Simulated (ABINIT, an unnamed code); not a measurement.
**How the form of the self-energy moves the gap of SiC (P6_3mc)**

How much does the gap of SiC (P6_3mc) depend on the approximation to the self-energy?

Main program and level: ABINIT 10.8.3; PBE and many-body steps on it, plane waves.

**What was measured.**

- Gap 3.26 eV: band gap at cryogenic temperature; bulk crystal (literature value) (quoted in “Silicon carbide diodes for neutron detection”, 2020, arxiv:2009.14696).

- Gap 3.285 eV: band gap at low temperature, quoted from earlier experiments; bulk crystal (quoted in “Excitation properties of the divacancy in 4H-SiC”, 2018, arxiv:1804.01167).

- Gap 3.2 eV: experimental band gap quoted from earlier work; bulk crystal (quoted in “Local vibrational modes of Si vacancy spin qubits in SiC”, 2020, arxiv:2002.00067).

This is a report of a sequence of runs, with most program output left out.

## 1. The structure

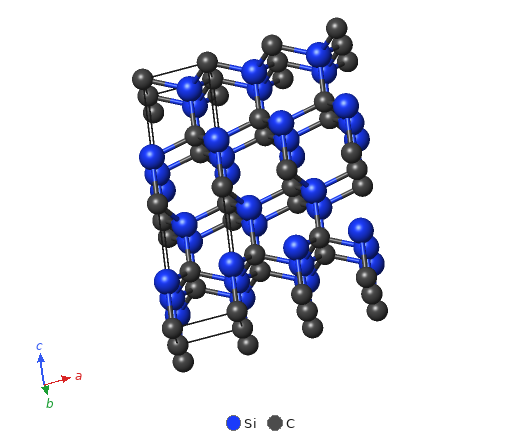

Start, viewed from a free direction; silicon blue, carbon dark grey. 3×2×1 cells are drawn. Bonds to atoms that aren't drawn are left out. Some periodic images of atoms are drawn too.

The cell and positions are those that the Materials Project relaxed with its own functionals (PBE, PBE+U or r2SCAN), kept fixed.

## 2. Empty states on the mesh, 3×3×2 mesh, 358 bands

This step: ABINIT 10.8.3; DFT, PBE, plane waves, norm-conserving pseudopotentials.

The sums over transitions need many empty states on a uniform mesh; this step solves for them.

The input, run.abi:

```
acell 3*1.0 Angstrom
rprim 
  3.075694149693 -0.000000000023 0.000000000000
  -1.537847074826 2.663629267917 0.000000000000
  0.000000000000 0.000000000000 10.070646480000
ntypat 2
znucl 14 6
natom 8
typat 1 1 1 1 2 2 2 2
xred 
  0.666666666667 0.333333333333 0.937841980000
  0.333333333333 0.666666666667 0.437841980000
  0.000000000000 0.000000000000 0.687894380000
  0.000000000000 0.000000000000 0.187894380000
  0.666666666667 0.333333333333 0.749802590000
  0.333333333333 0.666666666667 0.249802590000
  0.000000000000 0.000000000000 0.500460050000
  0.000000000000 0.000000000000 0.000460050000
pp_dirpath "pseudos"
pseudos "Si.upf, C.upf"
ecut 37
ngkpt 3 3 2
nshiftk 1
shiftk 0 0 0
kptopt 1
chksymbreak 0
iscf -2
irdden 1
istwfk *1
nband 358
nbdbuf 32
tolwfr 1e-09
nstep 60
prtvol 0
indata_prefix "in"
outdata_prefix "out"
tmpdata_prefix "tmp"
```

On the command line:

```
> OMP_NUM_THREADS=1 mpirun -n 4 abinit run.abi > log
```

Elapsed: 4.6 min, on 4 MPI ranks of Arm Neoverse V1, shared host; peak memory 0.5 GiB; 18 min of CPU time.

This step gave:

```
gap                                                           : 3.011 eV
k of the valence top                                          : 0, 0, 0
k of the conduction bottom                                    : 0.3333, 0, 0
least direct gap                                              : 3.856 eV
k points computed                                             : 6
lowest point of the top converged band, above the valence top : 124.3914 eV
```

On this mesh the gap is 3.011 eV.

The density comes from a self-consistent run that is not shown.

## 3. Screening, 3×3×2 mesh, 142 bands, screening to 141.5 eV

The RPA dielectric matrix is built and inverted for each q.

This step: RPA screening on PBE, plane waves, norm-conserving pseudopotentials.

Edit run.abi of step 2 so:

```diff
@@ -26,10 +26,11 @@
 chksymbreak 0
-iscf -2
-irdden 1
 istwfk *1
-nband 358
-nbdbuf 32
-tolwfr 1e-09
-nstep 60
-prtvol 0
+occopt 1
+irdwfk 1
+optdriver 3
+nband 142
+ecuteps 5.2
+inclvkb 2
+awtr 1
+symchi 1
 indata_prefix "in"
```

The job ended after 38 s (4 MPI ranks; peak memory 1 GiB).

Numbers from this step:

```
ε∞ with local fields, on this mesh, along the program's q direction : 9.491
the same without local fields                                       : 10.38
plasma frequency                                                    : 23.13 eV
plane waves in the screening matrix                                 : 301
```

Local fields lower ε∞ by 9 %. On a Γ-centred mesh this coarse the value itself is usually too large, while a short band sum pulls it down.

## 4. G0W0, Godby-Needs plasmon pole

The self-energy is evaluated for the states that the input lists, and the levels follow from it, in one-shot runs by the linearised quasiparticle equation.

This step: G0W0 on PBE, plane waves, norm-conserving pseudopotentials.

Edit run.abi of step 3 so:

```diff
@@ -29,8 +29,17 @@
 irdwfk 1
-optdriver 3
+optdriver 4
 nband 142
+gwcalctyp 0
+ecutsigx 37
+symsigma 1
+nkptgw 2
+kptgw 
+  0.0000000000 0.0000000000 0.0000000000
+  0.3333333333 0.0000000000 0.0000000000
+bdgw 
+  15 18
+  15 18
 ecuteps 5.2
-inclvkb 2
-awtr 1
-symchi 1
+irdscr 1
+ppmodel 1
 indata_prefix "in"
```

Wall time 15 s (4 MPI ranks); peak memory 0.9 GiB; 61 s of CPU time.

This step gave:

```
G0W0 gap on the points computed              : 3.628 eV
starting gap on the mesh                     : 3.011 eV
k of the valence top                         : 0, 0, 0
k of the conduction bottom                   : 0.3333, 0, 0
Z at the valence top                         : 0.805
Z at the conduction bottom                   : 0.829
least direct G0W0 gap on the computed points : 4.596 eV
```

The gap on the mesh goes from 3.01 eV to 3.63 eV, a correction of +0.62 eV.

## 5. G0W0, von der Linden-Horsch plasmon pole

Edit run.abi of step 4 so:

```diff
@@ -43,3 +43,3 @@
 irdscr 1
-ppmodel 1
+ppmodel 3
 indata_prefix "in"
```

It took 8.1 s on 4 MPI ranks; peak memory 0.85 GiB; 32 s of CPU time.

This step gave:

- G0W0 gap on the points computed: 3.582 eV
- starting gap on the mesh: 3.011 eV
- k of the valence top: 0, 0, 0
- k of the conduction bottom: 0.3333, 0, 0
- Z at the valence top: 0.832
- Z at the conduction bottom: 0.854
- least direct G0W0 gap on the computed points: 4.573 eV

Against G0W0 in ABINIT (3×3×2 mesh, 142 bands, screening to 141.5 eV, Godby-Needs plasmon pole), the gap moves by −0.046 eV.

## 6. G0W0, Hybertsen-Louie plasmon pole

Edit run.abi of step 5 so:

```diff
@@ -43,3 +43,3 @@
 irdscr 1
-ppmodel 3
+ppmodel 2
 indata_prefix "in"
```

Run time: 15 s. Hardware: 4 MPI ranks; peak memory 0.88 GiB; 60 s of CPU time.

Numbers from this step:

```
G0W0 gap on the points computed              : 3.665 eV
starting gap on the mesh                     : 3.011 eV
k of the valence top                         : 0, 0, 0
k of the conduction bottom                   : 0.3333, 0, 0
least direct G0W0 gap on the computed points : 4.643 eV
```

Against G0W0 in ABINIT (3×3×2 mesh, 142 bands, screening to 141.5 eV, Godby-Needs plasmon pole), the gap moves by +0.037 eV.

## 7. One-shot Hartree-Fock

This step: one-shot Hartree-Fock on PBE, plane waves, norm-conserving pseudopotentials.

Edit run.abi of step 6 so:

```diff
@@ -30,4 +30,4 @@
 optdriver 4
-nband 142
-gwcalctyp 0
+nband 20
+gwcalctyp 5
 ecutsigx 37
@@ -41,5 +41,4 @@
   15 18
-ecuteps 5.2
-irdscr 1
-ppmodel 2
+ixc_sigma 40
+fftgw 31
 indata_prefix "in"
```

Elapsed: 3.9 s, on 4 MPI ranks; peak memory 0.47 GiB.

This step gave:

```
quasiparticle gap on the points computed              : 9.870 eV
starting gap on the mesh                              : 3.011 eV
k of the valence top                                  : 0, 0, 0
k of the conduction bottom                            : 0.3333, 0, 0
least direct quasiparticle gap on the computed points : 10.96 eV
```

Against G0W0 in ABINIT (3×3×2 mesh, 142 bands, screening to 141.5 eV, Godby-Needs plasmon pole), the gap moves by +6.242 eV.

## 8. Screening, 3×3×2 mesh, 142 bands, screening to 141.5 eV

This step: RPA screening on PBE, plane waves, norm-conserving pseudopotentials.

Edit run.abi of step 7 so:

```diff
@@ -29,16 +29,14 @@
 irdwfk 1
-optdriver 4
-nband 20
-gwcalctyp 5
-ecutsigx 37
-symsigma 1
-nkptgw 2
-kptgw 
-  0.0000000000 0.0000000000 0.0000000000
-  0.3333333333 0.0000000000 0.0000000000
-bdgw 
-  15 18
-  15 18
-ixc_sigma 40
-fftgw 31
+optdriver 3
+nband 142
+ecuteps 5.2
+inclvkb 2
+awtr 1
+symchi 1
+gwcalctyp 2
+nfreqre 16
+freqremax 40 eV
+nfreqim 8
+spmeth 1
+nomegasf 120
 indata_prefix "in"
```

Run time: 52 s. Hardware: 4 MPI ranks; peak memory 1.4 GiB.

This step gave:

```yaml
eps_infinity_with_local_fields_on_this_mesh_along_the_program_s_q_direction: 9.518
the_same_without_local_fields: 10.41
plasma_frequency: 23.13 eV
plane_waves_in_the_screening_matrix: 301
```

## 9. G0W0, contour deformation

This step: G0W0 on PBE, plane waves, norm-conserving pseudopotentials.

Edit run.abi of step 8 so:

```diff
@@ -29,14 +29,16 @@
 irdwfk 1
-optdriver 3
+optdriver 4
 nband 142
+gwcalctyp 2
+ecutsigx 37
+symsigma 1
+nkptgw 2
+kptgw 
+  0.0000000000 0.0000000000 0.0000000000
+  0.3333333333 0.0000000000 0.0000000000
+bdgw 
+  15 18
+  15 18
 ecuteps 5.2
-inclvkb 2
-awtr 1
-symchi 1
-gwcalctyp 2
-nfreqre 16
-freqremax 40 eV
-nfreqim 8
-spmeth 1
-nomegasf 120
+irdscr 1
 indata_prefix "in"
```

Elapsed: 9.9 s, on 4 MPI ranks; peak memory 1.2 GiB.

This step gave:

| Property | Result |
| --- | --- |
| G0W0 gap on the points computed | 3.673 eV |
| starting gap on the mesh | 3.011 eV |
| k of the valence top | 0, 0, 0 |
| k of the conduction bottom | 0.3333, 0, 0 |
| least direct G0W0 gap on the computed points | 4.635 eV |

Against G0W0 in ABINIT (3×3×2 mesh, 142 bands, screening to 141.5 eV, Godby-Needs plasmon pole), the gap moves by +0.045 eV.

## 10. The runs together

Times are wall times on 4 MPI ranks of Arm Neoverse V1, shared host, good to a factor of about two. A run's time includes the screening step that it read.

| run | mesh | bands | screening cutoff (eV) | DFT gap (eV) | gap on the mesh (eV) | direct (eV) | ε∞ used | time |
| --- | --- | --- | --- | --- | --- | --- | --- | --- |
| G0W0, Godby-Needs plasmon pole | 3×3×2 | 142 | 141.5 | 3.011 | 3.628 | 4.596 | 9.49 | 53 s |
| G0W0, von der Linden-Horsch plasmon pole | 3×3×2 | 142 | 141.5 | 3.011 | 3.582 | 4.573 | 9.49 | 46 s |
| G0W0, Hybertsen-Louie plasmon pole | 3×3×2 | 142 | 141.5 | 3.011 | 3.665 | 4.643 | 9.49 | 53 s |
| one-shot Hartree-Fock | 3×3×2 | - | - | 3.011 | 9.870 | 10.962 | - | 3.9 s |
| G0W0, contour deformation | 3×3×2 | 142 | 141.5 | 3.011 | 3.673 | 4.635 | 9.52 | 62 s |

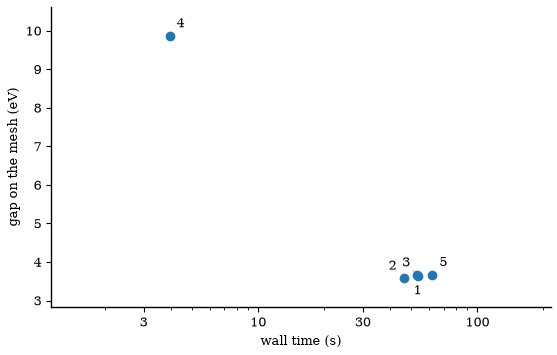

Result against wall time. Points are numbered: 1 G0W0, Godby-Needs plasmon ; 2 G0W0, von der Linden-Horsc; 3 G0W0, Hybertsen-Louie plas; 4 one-shot Hartree-Fock; 5 G0W0, contour deformation.

## 11. Summary of results

| Quantity | Value |
| --- | --- |
| G0W0, Godby-Needs plasmon pole | 3.628 eV |
| G0W0, von der Linden-Horsch plasmon pole | 3.582 eV |
| G0W0, Hybertsen-Louie plasmon pole | 3.665 eV |
| one-shot Hartree-Fock | 9.870 eV |
| G0W0, contour deformation | 3.673 eV |
| known limits | not at the basis limit; coarse k mesh |

**Reading.** G0W0, von der Linden-Horsch plasmon pole: −0.046 eV against G0W0, Godby-Needs plasmon pole. G0W0, Hybertsen-Louie plasmon pole: +0.037 eV against G0W0, Godby-Needs plasmon pole. One-shot Hartree-Fock: +6.242 eV against G0W0, Godby-Needs plasmon pole. G0W0, contour deformation: +0.045 eV against G0W0, Godby-Needs plasmon pole. Bare exchange alone opens the gap to 9.87 eV; against G0W0, correlation takes back 6.24 eV. Against experiment, by G0W0, Godby-Needs plasmon pole: the gap of 3.63 eV lies +0.37 eV from the measured 3.26 eV (kind not stated, quoted 2020); the gap of 3.63 eV lies +0.34 eV from the measured 3.285 eV (kind not stated, quoted 2018); the gap of 3.63 eV lies +0.43 eV from the measured 3.2 eV (kind not stated, quoted 2020). These are gaps on the mesh, at modest bands and cutoff. The calculation has static nuclei and no excitons; a measured gap holds zero-point and thermal motion, which mostly lowers it. Bands and cutoff are finite, so the gap is not at the basis limit. The miss can reach some tenths of an eV and take either sign; the mesh is an error of its own. In the G0W0 runs levels were corrected at 2 k points alone, so a gap called «on the mesh» is the least over those, and an edge elsewhere would be missed. A denser mesh or path gives a starting gap of 2.23 eV: the GW mesh misses a band edge, so its gaps are not the fundamental one. The 3×3×2 mesh is coarse for this cell, which bears on the long-range parts of exchange and screening.

[Paths, hosts, dates, memory and timing lines, banners, echoed tables and standing remarks are left out of the program output.]

[Logs are printed without paths, hosts, clocks, repeated set-up lines and the standing remarks that a program may print on its own settings, such as how far it seeks lower states.]

[Runs of the session that timed out or met a known fault of the program may be left out.]

[Hosts, paths, dates, database ids (printed as entryN), source tags and the programs' standing remarks are cut or masked in the printed files.]

[G0W0 gaps are taken among the corrected bands and points alone; a level outside them can change the order at an edge.]

[Where the unnamed code stands beside ABINIT at settings called matched, ABINIT's density can come from a denser mesh and the files from another edition; pairs whose starting gaps differed by over 0.03 eV were left out, so agreement reads better than it is.]
